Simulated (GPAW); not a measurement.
# Core-hole calculation of the S K edge in TaS2 (R-3m), part 2 of 3

Aim: the near-edge shape at the S K edge of TaS2 (R-3m), and what the core hole does to it.

GPAW 26.7.0; X-ray absorption from dipole matrix elements to empty bands, plane-wave PAW LDA.

So far. Step 2 (The field without a hole): The mesh shows no gap, so the system is treated as a metal and the core electron is put at the Fermi level (neutral cell). Step 3 (Spectrum without a core hole, S atom 2): Main maxima below 24 eV (height): 1.1 eV (1.22), 4.1 eV (1.61), 7.0 eV (1.21), 11.2 eV (1.36), 17.1 eV (0.90) and 21.9 eV (0.91).

The database entry behind the starting cell has ideal inner coordinates that were not refined, so it need not match the best structure at ambient conditions.

## (5) Spectrum with XCH, S atom 2

The holes are 5.8 Å apart. In GPAW the data set carries the hole's charge, so charge=0 means a charged cell and charge=-1 a neutral one. The excited electron is kept in the cell, where it fills the lowest empty states and screens the hole. After the field has converged, empty bands are computed with the density fixed and the dipole matrix elements are summed.

xas.py

```python
import numpy as np
from ase import Atoms
from ase.parallel import parprint, paropen
from gpaw import GPAW, PW, FermiDirac, Mixer, MixerDif, setup_paths
from gpaw.test import gen
setup_paths.insert(0, '.')
gen('S', name='fch1s', xcname='LDA', corehole=(1, 0, 1), write_xml=True)
from gpaw.mpi import world
world.barrier()

atoms = Atoms('Ta3S6',
    cell=[[-4.98, -2.87520434, 0],
     [4.98, -2.87520434, 0],
     [1.66, 0.95840145, 6.09666667]],
    scaled_positions=[[0, 0, 0],
     [0.66666667, 0.33333333, 0],
     [0.33333333, 0.66666667, 0],
     [0.75, 0, 0.25],
     [0.41666667, 0.33333333, 0.25],
     [0.08333333, 0.66666667, 0.25],
     [0.25, 0, 0.75],
     [0.91666667, 0.33333333, 0.75],
     [0.58333333, 0.66666667, 0.75]],
    pbc=True)
atoms.calc = calc = GPAW(legacy_gpaw=True, mode=PW(430, force_complex_dtype=True), xc='LDA', setups={3: 'fch1s'},
    kpts={'size': (4, 4, 4), 'gamma': True}, occupations=FermiDirac(0.1),
    charge=-1, mixer=Mixer(0.1, 5, 50), maxiter=150,
    convergence={'density': 0.0001, 'eigenstates': 1e-6}, txt='scf.txt')
energy = atoms.get_potential_energy() + calc.get_reference_energy()
ef = calc.get_fermi_level()
out = dict(energy=energy, fermi=ef, forces=atoms.get_forces().tolist())
parprint(f'all-electron energy {energy:.4f} eV, Fermi level {ef:.4f} eV')
ev = np.array([[calc.get_eigenvalues(k, s) for k in range(len(calc.get_ibz_k_points()))] for s in range(calc.get_number_of_spins())])
out['homo'], out['lumo'], out['counts'] = ev[ev < ef].max(), ev[ev > ef].min(), sorted(set((ev < ef).sum((0, 2)).tolist()))
out['filled'] = (ev[:, 0] < ef).sum(1).tolist()

from ase.units import Ha
from gpaw.xas import dipole_matrix_elements
nb = int(calc.get_number_of_electrons() / 2) + 122
top, nb = nb, nb + 8 + nb // 12
nscf = calc.fixed_density(kpts={'size': (5, 5, 4), 'gamma': True}, nbands=nb,
    convergence={'bands': top, 'eigenstates': 5e-3}, maxiter=60, txt='nscf.txt')
cell = atoms.cell.array
ops = [cell.T @ U.T @ np.linalg.inv(cell.T) for U in nscf.wfs.kd.symmetry.op_scc]
E = np.arange(-6, 34, 0.1)
fwhm = np.interp(E, [4, 25], [0.9, 3.5])
Y, X, zero, highest = 0, 0, 1e9, 1e9
for spin in range(nscf.get_number_of_spins()):
    wfs = nscf.wfs
    mine = wfs.bd.get_slice()  # this rank's bands
    A = dipole_matrix_elements(wfs.setups[3])
    eps = np.zeros((wfs.kd.nibzkpts, nb))
    d = np.zeros((3, A.shape[1], wfs.kd.nibzkpts, nb), complex)
    for kpt in wfs.kpt_u:
        if kpt.s == spin and 3 in kpt.P_ani:
            eps[kpt.k, mine] = kpt.eps_n * Ha
            d[:, :, kpt.k, mine] = (kpt.weight * wfs.nspins / 2) ** 0.5 * np.inner(A, kpt.P_ani[3])
    world.sum(eps)
    world.sum(d)
    T = np.einsum('amkn,bmkn->abkn', d, d.conj()).real
    T = sum(np.einsum('ai,ijkn,bj->abkn', R, T, R) for R in ops) / len(ops)
    empty = eps > ef
    zero, highest = min(zero, eps[empty].min()), min(highest, eps[:, top - 1].min())
    lines = [(eps, T, empty)] if spin == 0 else lines + [(eps, T, empty)]
for eps, T, empty in lines:
    f = np.einsum('aakn->akn', T).reshape(3, -1)
    x = eps.ravel() - zero
    w = np.interp(x, E, fwhm) / 2.35482
    g = np.exp(-0.5 * ((E[:, None] - x) / w) ** 2) / (w * (2 * np.pi) ** 0.5)
    Y = Y + (f * empty.ravel()) @ g.T
    X = X + (f * ~empty.ravel()) @ g.T
out.update(E=E.round(2).tolist(), xas=Y.tolist(), xes=X.tolist(), zero=zero, valid=highest - zero, nk=len(eps), nb=nb)
for i in range(0, len(E), 10):
    parprint(f'{E[i]:7.2f}', *(f'{v:10.3e}' for v in Y[:, i]))
import json
with paropen('out.json', 'w') as f:
    json.dump(out, f)
```

Run with:

```
$ OMP_NUM_THREADS=1 mpirun -n 4 gpaw python xas.py
```

Numbers of over 12 decimals in the logs are rounded to 6 here.

Output:

```text
Input parameters:
  charge: -1
  convergence: {density: 0.0001,
                eigenstates: 1e-06}
  kpts: {gamma: True,
         size: (4, 4, 4)}
  maxiter: 150
  mixer: {backend: pulay,
          beta: 0.1,
          method: separate,
          nmaxold: 5,
          weight: 50}
  mode: {ecut: 430.0,
         force_complex_dtype: True,
         name: pw}
  occupations: {fixmagmom: False,
                name: fermi-dirac,
                width: 0.1}
  setups: {3: fch1s}

Initialize ...

[... PAW data sets ...]

Reference energy: -1334229.432540  # eV

Spin-paired calculation

[... convergence settings ...]
Symmetries present (total): 1
  [... symmetry matrices ...]

64 k-points: 4 x 4 x 4 Monkhorst-Pack grid + [1/8,1/8,1/8]
36 k-points in the irreducible part of the Brillouin zone
       k-points in crystal coordinates                weights
   0:     0.00000000    0.00000000    0.00000000          1/64
   1:     0.00000000    0.00000000    0.25000000          2/64
   2:     0.00000000    0.00000000    0.50000000          1/64
   3:     0.00000000    0.25000000   -0.25000000          2/64
   4:     0.00000000    0.25000000    0.00000000          2/64
   5:     0.00000000    0.25000000    0.25000000          2/64
   6:     0.00000000    0.25000000    0.50000000          2/64
   7:     0.00000000    0.50000000    0.00000000          1/64
   8:     0.00000000    0.50000000    0.25000000          2/64
   9:     0.00000000    0.50000000    0.50000000          1/64
          ...
  35:     0.50000000    0.50000000    0.50000000          1/64

Wave functions: Plane wave expansion
  Cutoff energy: 430.000 eV
  Number of coefficients (min, max): 3514, 3554
  Pulay-stress correction: 0.000000 eV/Ang^3 (de/decut=0.000000)
  Using FFTW library
  Wavefunction extrapolation:
    Improved wavefunction reuse through dual PAW basis

Occupation numbers: Fermi-Dirac:
  width: 0.1000  # eV

Eigensolver
   Davidson(niter=2)

Densities:
  Coarse grid: 28*28*32 grid
  Fine grid: 56*56*64 grid
  Total Charge: 0.000000

Density mixing:
  Method: separate
  Backend: pulay
  Linear mixing parameter: 0.1
  old densities: 5
  Width of damping distribution: 1.1
  Damping of long wavelength oscillations: 50

[... Hamiltonian set-up ...]
Number of atoms: 9
Number of atomic orbitals: 63
Number of bands in calculation: 50
Number of valence electrons: 76
Bands to converge: occupied

... initialized

Initializing position-dependent things.

Density initialized from atomic densities
Creating initial wave functions:
  50 bands from LCAO basis set

                 S
           S       S

        S       S       S
                 Ta
           Ta      Ta

Atomic positions and initial magnetic moments

Positions:
   0 Ta     0.000000    0.000000    0.000000    ( 0.0000,  0.0000,  0.0000)
   1 Ta    -1.660000   -2.875204    0.000000    ( 0.0000,  0.0000,  0.0000)
   2 Ta     1.660000   -2.875204    0.000000    ( 0.0000,  0.0000,  0.0000)
   3 S     -3.320000   -1.916803    1.524167    ( 0.0000,  0.0000,  0.0000)
   4 S     -0.000000   -1.916803    1.524167    ( 0.0000,  0.0000,  0.0000)
   5 S      3.320000   -1.916803    1.524167    ( 0.0000,  0.0000,  0.0000)
   6 S     -0.000000    0.000000    4.572500    ( 0.0000,  0.0000,  0.0000)
   7 S     -1.660000   -2.875204    4.572500    ( 0.0000,  0.0000,  0.0000)
   8 S      1.660000   -2.875204    4.572500    ( 0.0000,  0.0000,  0.0000)

Unit cell:
           periodic     x           y           z      points  spacing
  1. axis:    yes   -4.980000   -2.875204    0.000000    28     0.1716
  2. axis:    yes    4.980000   -2.875204    0.000000    28     0.1779
  3. axis:    yes    1.660000    0.958401    6.096667    32     0.1905

  Lengths:   5.750409   5.750409   6.390890
  Angles:   81.375178 107.453241 120.000000

Effective grid spacing dv^(1/3) = 0.1909

iter:   1   -85.221539
iter:   2   -84.150001   -0.67  -1.20
iter:   3   -82.472174   -1.06  -1.25
iter:   4   -82.330904   -1.90  -1.42
iter:   5   -82.298100   -1.57  -1.52
iter:   6   -82.297131c  -2.09  -1.93
iter:   7   -82.237989   -2.38  -2.14
iter:   8   -82.237374   -3.50  -2.38
iter:   9   -82.229107c  -3.21  -2.47
iter:  10   -82.228324c  -4.19  -2.90
iter:  11   -82.228010c  -4.54  -3.01
iter:  12   -82.227984c  -5.45  -3.27
iter:  13   -82.227986c  -5.74  -3.40
iter:  14   -82.227987c  -6.07c -3.73
iter:  15   -82.227985c  -6.78c -4.00
iter:  16   -82.227981c  -6.95c -4.09c

Converged after 16 iterations.

Dipole moment: (-0.148320, -0.085633, -0.256247) |e|*Ang

Energy contributions relative to reference atoms: (reference = -1334229.432540)

Kinetic:        +75.077922
Potential:      -81.309599
External:        +0.000000
XC:             -74.995456
Entropy (-ST):   -0.145621
Local:           -0.928037
SIC:             +0.000000
--------------------------
Free energy:    -82.300791
Extrapolated:   -82.227981

Showing only first 2 kpts
 Kpt  Band  Eigenvalues  Occupancy
  0    36      7.46010    1.69602
  0    37      7.60758    1.12157
  0    38      7.60831    1.11793
  0    39      8.80664    0.00002

  1    36      7.62003    1.05983
  1    37      7.62022    1.05891
  1    38      7.99033    0.05407
[...]
Fermi level: 7.63201

No gap
No difference between direct/indirect transitions

Forces in eV/Ang:
  0 Ta   -0.83806   -0.48385   -0.48864
  1 Ta    0.82889   -0.47553   -0.48733
  2 Ta    0.00262    0.95561   -0.48732
  3 S    -0.00273   -0.00157    1.07055
  4 S     0.00450   -0.00428    0.09015
  5 S    -0.00145    0.00604    0.09015
  6 S     0.12905    0.07450    0.07442
  7 S     0.02266   -0.18096    0.06610
  8 S    -0.14539    0.11010    0.06610
Scalar-relativistic atomic LDA calculation for S (Sulfur, Z=16)
Core hole in 1s state (1s occupation: 1.0)
450 radial gridpoints.
|------------------------------------------------|
|------------------------------------------------|
[... the atom generator's iteration count ...]

Energy contributions:
-------------------------
Kinetic:     +307.027779
XC:           -20.036781
Potential:   -593.463960
-------------------------
Total:       -306.472962

state      eigenvalue         ekin         rmax
-----------------------------------------------
1s^1.0 :   -94.587655   125.271961        0.063
2s^2.0 :    -9.346963    20.537295        0.374
2p^6.0 :    -7.528664    20.376522        0.303
3s^2.0 :    -1.141348     3.532854        1.290
3p^4.0 :    -0.722112     2.839097        1.384
-----------------------------------------------
(units: Bohr and Hartree)

Generating PAW setup
Kinetic energy of the core from tauc = 289.375410
Cutoffs:
rc(s)=1.840
rc(p)=1.850
rc(d)=1.700
rc(vbar)=1.720
rc(comp)=1.430
rc(nct)=1.850

Kinetic energy of the core states: 288.605682
Charge: 1.0
Core electrons: 9.0
Valence electrons: 6.0
Pseudo-core charge: 0.024693
Shape function alpha=4.890
Pseudo-electron charge 6.344591
state    eigenvalue         norm
--------------------------------
3s(2) :    -1.141348     1.235204
*s    :    -0.141348
3p(4) :    -0.722112     0.962372
*p    :     0.277888
*d    :     0.000000
--------------------------------

Diagonalizing with gridspacing h=0.050

state   all-electron     PAW
-------------------------------
3s:      -1.141348    -1.142157
3p:      -0.722112    -0.722797
*d:                   -0.153507
*f:                   -0.016109
-------------------------------
all-electron energy -1334311.6605 eV, Fermi level 7.6320 eV
[...]
31.00  2.244e-06  2.230e-06  2.907e-06
  32.00  2.316e-06  2.307e-06  3.386e-06
  33.00  2.409e-06  2.416e-06  3.701e-06
```

Elapsed: 83 s, on 4 MPI ranks of Intel Xeon 6975P-C (Granite Rapids), shared host; peak memory 0.5 GiB.

The S K spectrum, S atom 2, excited-electron core hole (neutral cell) (energy from the lowest empty level; intensity scaled to a mean of 1 over the first 20 eV; polarised curves are means over the symmetry-equivalent atoms):

```
E (eV)  isotropic  ε ⊥ c  ε ∥ c
  -2.0       0.00   0.00   0.00
  -0.5       0.10   0.10   0.10
   1.0       1.10   1.16   0.98
   2.5       0.68   0.74   0.57
   4.0       1.49   1.68   1.10
   5.5       0.86   0.54   1.50
   7.0       0.99   0.95   1.08
   8.5       1.28   1.18   1.48
  10.0       1.39   1.49   1.20
  11.5       1.13   1.23   0.94
  13.0       0.79   0.83   0.72
  14.5       0.69   0.71   0.66
  16.0       0.88   0.87   0.90
  17.5       0.88   0.92   0.79
  19.0       0.87   0.87   0.87
  20.5       0.92   0.89   0.98
  22.0       0.94   0.94   0.93
  23.5       0.83   0.90   0.71
  25.0       0.69   0.75   0.57
  26.5       0.68   0.71   0.63
  28.0       0.77   0.77   0.76
  29.5       0.86   0.83   0.91
  31.0       0.96   0.87   1.13
```

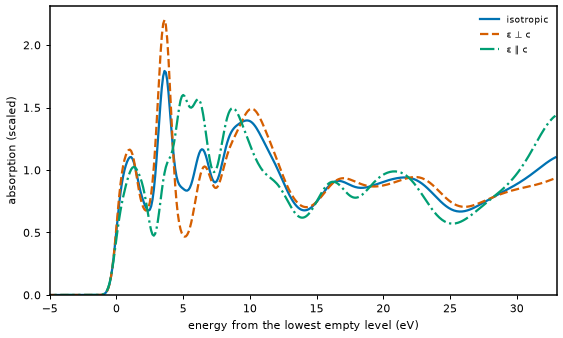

The S K edge, S atom 2, excited-electron core hole (neutral cell): main maxima at 3.6, 6.4 and 9.8 eV.

Main maxima below 24 eV (height): 1.1 eV (1.10), 3.6 eV (1.79), 6.4 eV (1.17), 9.8 eV (1.40), 16.6 eV (0.91) and 21.6 eV (0.94). 

The total-energy difference is 2473.55 eV. One term is added: -16.82 eV, since the hole is spin-paired here and a spin-polarised one costs that much less in the free atom (computed apart). The photon energy is then 2456.73 eV. The functional leaves an error in such absolute values: in the free atom LDA prices this hole 9.1 eV below PBE (computed apart), and PBE is itself good to a few eV.

## (6) Cell without a hole, the energy reference

The cell and mesh change for the next run, so it gets a reference energy of its own.

scf.py

```python
import numpy as np
from ase import Atoms
from ase.parallel import parprint, paropen
from gpaw import GPAW, PW, FermiDirac, Mixer, MixerDif, setup_paths
from gpaw.test import gen
setup_paths.insert(0, '.')
gen('S', name='nch1s', xcname='LDA', corehole=(1, 0, 0), write_xml=True)
from gpaw.mpi import world
world.barrier()

atoms = Atoms('TaS2',
    cell=[[3.32, 0, 0],
     [-1.66, -2.87520434, 0],
     [0, 1.91680289, -6.09666667]],
    scaled_positions=[[0, 0, 0],
     [0.25, 0.5, 0.75],
     [0.75, 0.5, 0.25]],
    pbc=True)
atoms.calc = calc = GPAW(legacy_gpaw=True, mode=PW(430, force_complex_dtype=True), xc='LDA', setups={1: 'nch1s'},
    kpts={'size': (7, 7, 7), 'gamma': True}, occupations=FermiDirac(0.1),
    charge=0, mixer=Mixer(0.1, 5, 50), maxiter=150,
    convergence={'density': 0.0001, 'eigenstates': 1e-6}, txt='scf.txt')
energy = atoms.get_potential_energy() + calc.get_reference_energy()
ef = calc.get_fermi_level()
out = dict(energy=energy, fermi=ef, forces=atoms.get_forces().tolist())
parprint(f'all-electron energy {energy:.4f} eV, Fermi level {ef:.4f} eV')
ev = np.array([[calc.get_eigenvalues(k, s) for k in range(len(calc.get_ibz_k_points()))] for s in range(calc.get_number_of_spins())])
out['homo'], out['lumo'], out['counts'] = ev[ev < ef].max(), ev[ev > ef].min(), sorted(set((ev < ef).sum((0, 2)).tolist()))
out['filled'] = (ev[:, 0] < ef).sum(1).tolist()
import json
with paropen('out.json', 'w') as f:
    json.dump(out, f)
```

Run with:

```
$ OMP_NUM_THREADS=1 mpirun -n 4 gpaw python scf.py
```

Output:

```text
Input parameters:
  convergence: {density: 0.0001,
                eigenstates: 1e-06}
  kpts: {gamma: True,
         size: (7, 7, 7)}
  maxiter: 150
  mixer: {backend: pulay,
          beta: 0.1,
          method: separate,
          nmaxold: 5,
          weight: 50}
  mode: {ecut: 430.0,
         force_complex_dtype: True,
         name: pw}
  occupations: {fixmagmom: False,
                name: fermi-dirac,
[...]
3s(2) :    -0.634959     1.191395
*s    :     0.365041
3p(4) :    -0.261139     0.997058
*p    :     0.738861
*d    :     0.000000
--------------------------------

Diagonalizing with gridspacing h=0.050

state   all-electron     PAW
-------------------------------
3s:      -0.634959    -0.635587
3p:      -0.261139    -0.261554
*d:                    0.043150
*f:                    0.074695
-------------------------------
all-electron energy -445595.0195 eV, Fermi level 7.4247 eV
[key lines of the parts left out:]
Converged after 16 iterations.
Dipole moment: (-0.000000, 0.000000, -0.000000) |e|*Ang
Free energy:    -23.565226
Fermi level: 7.42466
```

The job ended after 7.7 s (4 MPI ranks; peak memory 0.19 GiB; 30 s of CPU time).

(Continued in part 3 of 3.)

[Banner, clock and machine lines of the logs are left out without a mark of their own.]

[Logs are printed without paths, hosts, clocks, repeated set-up lines and the standing remarks that a program may print on its own settings, such as how far it seeks lower states.]

[Hosts, paths, dates, database ids (printed as entryN), source tags and the programs' standing remarks are cut or masked in the printed files.]

[Lists of maxima count a maximum above −3 eV only where it reaches 4 % of the highest in the window and stands out from its surroundings by 2 % of it (1.5 % where it reaches 55 %); shoulders and weaker maxima are passed over, and of the rest the first, up to two pre-edge ones and the few strongest are named.]
